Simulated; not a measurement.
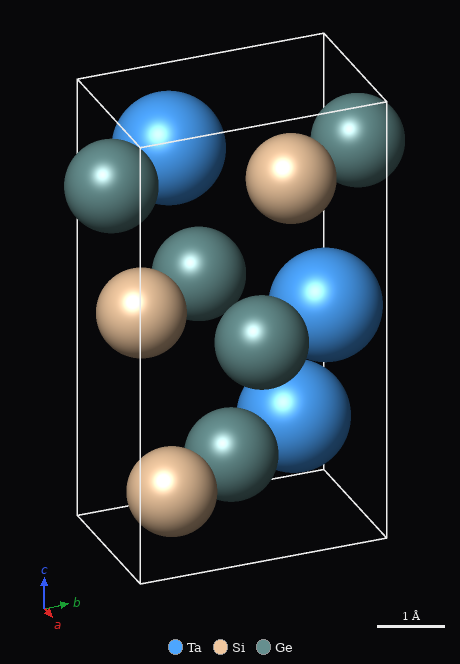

This spheres-only model is shown slightly off an axis. The box is the conventional unit cell; atoms on or close to its faces, edges and corners are drawn wherever they repeat. Cell: a = 4.91 Å, b = 4.91 Å, c = 6.70 Å, α = 90.00°, β = 90.00°, γ = 120.00°.

The initial geometry was a structure listed in the Materials Project. Earlier steps of the study, as a rule a relaxation of our own, may have changed the cell and positions, so they can lie some per cent off the listed ones. An electronic-structure calculation with the program was run on it.

Question: What is this?

Answer: The stoichiometry is TaSiGe. Its lattice is primitive hexagonal, its space group P3_212 (No. 153). The cell holds 9 atoms (3 Ta, 3 Si, 3 Ge), Z = 3.

Computational set-up: DFT LDA, scalar-relativistic, plane waves, PAW, plane-wave cutoff 420 eV, the zone sampled with 12×12×6 points, Gaussian smearing of 0.1 eV, no spin polarisation.

Question: What is the band gap, if any?

Answer: A metal: bands cross the Fermi level.

Question: What net charge does each kind of atom have (Bader)?

Answer: Ta +0.81 e; Si -0.34 e; Ge -0.46 e.

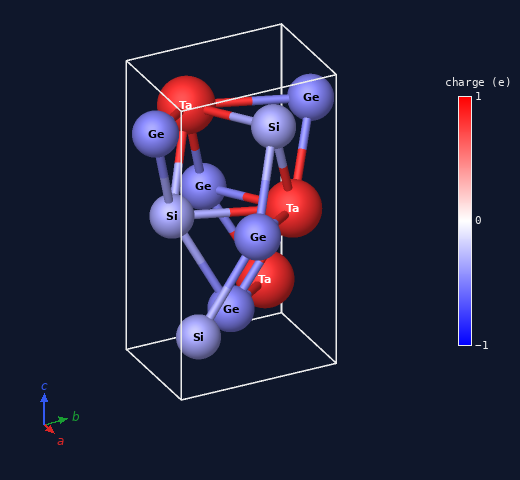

The atoms coloured by those charges. The run's cell of 9 atoms is drawn.

Question: Does the calculation find this structure at rest?

Answer: No. The largest force is 0.04 eV/Å, on Ge. The pressure is -8.6 GPa, so the cell would contract.

Time and hardware: the LDA single point behind this (9 atoms in its input) took 9.2 min of wall time on one thread of Intel Xeon at 2.7 GHz, with a peak memory of 1.3 GiB. Command: `dft run input.yaml --threads 1 --pin off --max-ram 2560MiB --backend cpu --events-out ev --progress --plain --runs-dir out`. The host was shared with other jobs. The program was a development build.
